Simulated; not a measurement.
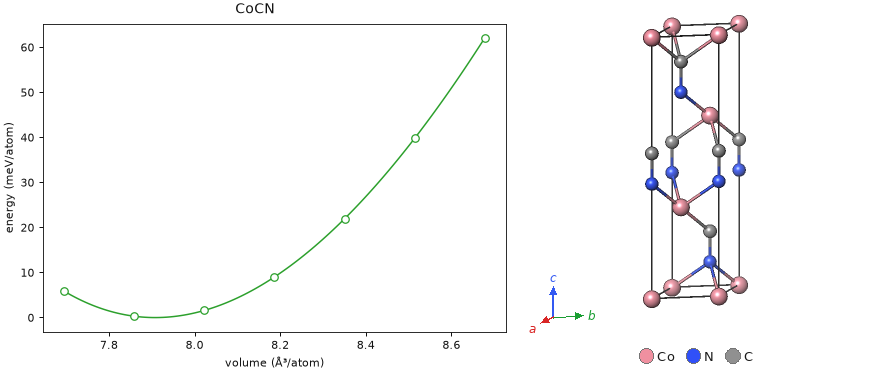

The plot gives the computed energy against volume for CoCN, space group R3m (No. 160). The conventional cell is drawn beside the plot.

The given structure:
```cif
data_structure
_symmetry_space_group_name_H-M 'P 1'
_symmetry_Int_Tables_number 1
_cell_length_a 3.9537
_cell_length_b 3.9537
_cell_length_c 3.9537
_cell_angle_alpha 41.538
_cell_angle_beta 41.538
_cell_angle_gamma 41.538
_cell_volume 24.56
loop_
_atom_site_label
_atom_site_type_symbol
_atom_site_fract_x
_atom_site_fract_y
_atom_site_fract_z
_atom_site_occupancy
Co1 Co 0.00250 0.00250 0.00250 1
N1 N 0.56183 0.56183 0.56183 1
C1 C 0.44488 0.44488 0.44488 1
```

Calculation: plane-wave DFT, collinear spins; energies at scaled volumes of the given cell, shape and fractions fixed, counted from the fit's minimum, third-order Birch-Murnaghan fit. Level: PBEsol, collinear spin.

| setting | value |
| --- | --- |
| k mesh | 11×11×11 |
| occupations | Fermi–Dirac |
| smearing width | 0.05 eV |
| potentials | built-in PAW |
| wave cutoff | 420 eV |
| density cutoff | 1680 eV |

This calculation gives: equilibrium volume 7.91 Å³/atom and bulk modulus 313 GPa.

Now the level changes from PBEsol to LDA. Predict the effect.

The equilibrium volume falls from 7.91 to 7.71 Å³/atom (−2.5 %) and the bulk modulus rises from 313 to 335 GPa (+7.0 %).

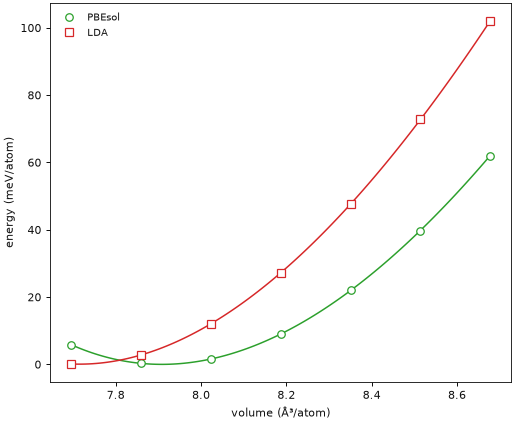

The two results together.

For PBEsol, limits of the calculation: shape and atomic fractions are frozen while scaling, which makes layered, chain and framework solids too stiff.

For LDA, limits of the calculation: the fit and the printed pressures don't fully agree, or the minimum lies near the end of the range; shape and atomic fractions are frozen while scaling, which makes layered, chain and framework solids too stiff.

V0 and the bulk modulus come from third-order Birch–Murnaghan fits.

Wall-clock times with 3 atoms in the input: PBEsol single point (7 runs), 16 to 25 s each; LDA single point (7 runs), 19 to 26 s each; PBEsol equation of state, 2.3 min; LDA equation of state, 2.5 min. They ran on one thread of Intel Xeon at 2.3 GHz. Each time covers all that its run computed. The hosts were shared, so the times are rough. The program was a development build.
